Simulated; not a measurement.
Consider SiS2 (layers cut from the bulk crystal).

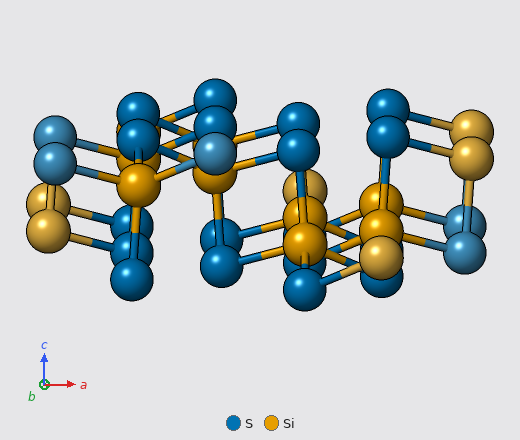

The structure (sulfur blue, silicon orange). 1×2×1 cells are drawn. Some periodic images of atoms are drawn too.

The cell holds 12 atoms: 8 S and 4 Si. Its edges and angles: a = 7.535 Å, b = 5.792 Å, c = 29.600 Å, α = 90.0°, β = 90.0°, γ = 90.0°. It derives from SiS2. Vacuum lies along c.

```xyz
12
Lattice="7.5351 0.0000 0.0000 0.0000 5.7924 0.0000 0.0000 0.0000 29.6000" Properties=species:S:1:pos:R:3
S     4.7795    0.0377   13.2099
S     6.5231    2.9339   13.2099
S     0.8684    5.7258   13.4505
S     2.8992    2.8296   13.4505
Si    6.5138    4.9070   14.0291
Si    4.7889    2.0108   14.0291
Si    2.7462    3.0359   15.5709
Si    1.0213    0.1397   15.5709
S     6.6667    5.1133   16.1495
S     4.6360    2.2171   16.1495
S     1.0120    2.1128   16.3901
S     2.7556    5.0090   16.3901
```

The structure was relaxed with PBEsol-D3(BJ). The runs that relaxed it are not among those shown.

Gaps computed with an electronic-structure code without a self-energy: PBEsol 3.16 eV, PBEsol+SOC 3.16 eV and HSE06 4.35 eV.

Question: What gap should G0W0 on PBEsol give (2×2×1 mesh, 1037 empty bands, screening to 50 eV, PAW set soft_1 files)?

About 5.24 eV: on its mesh the run moves the gap from 3.23 eV by +2.08 eV, and the mesh misses the edges by 0.07 eV. Among the scalar-relativistic levels given, HSE06 is nearest (−0.89 eV). Bands and cutoff are finite, so the gap is not at the basis limit. The miss can reach some tenths of an eV and take either sign; the mesh is an error of its own. Mesh or cutoff lie under what a gap needs, so these runs test behaviour and cost; their gaps are not to be quoted. The mesh in the plane is coarse for a sheet; gap and any exciton binding can still move on denser ones.

Measured cost of this study's runs, whether or not they are used above (SiS2, 12 atoms, cutoff 420 eV), all on 4 threads of Intel Xeon 6975P-C (Granite Rapids), shared host:

| run | level | k-mesh | empty bands | screening cutoff | frequencies | wall time |
| --- | --- | --- | --- | --- | --- | --- |
| SCF and bands | PBEsol | 2×4×1 | – | – | – | 22 s |
| G0W0 | PBEsol | 2×2×1 | 1037 | 50 eV | contour deformation | 6.2 min |
| SCF and bands | HSE06 | 2×2×1 | – | – | – | 6.4 min |
| SCF and bands | PBEsol, spin-orbit | 2×4×1 | – | – | – | 65 s |

[Paths, hosts, dates, memory and timing lines, banners, echoed tables and standing remarks are left out of the program output.]

[Logs are printed without paths, hosts, clocks, repeated set-up lines and the standing remarks that a program may print on its own settings, such as how far it seeks lower states.]

[Runs of the session that timed out or met a known fault of the program may be left out.]

[Cells called generated may have been cut or substituted from an entry of the Crystallography Open Database or the Materials Project.]

[Hosts, paths, dates, database ids (printed as entryN), source tags and the programs' standing remarks are cut or masked in the printed files.]
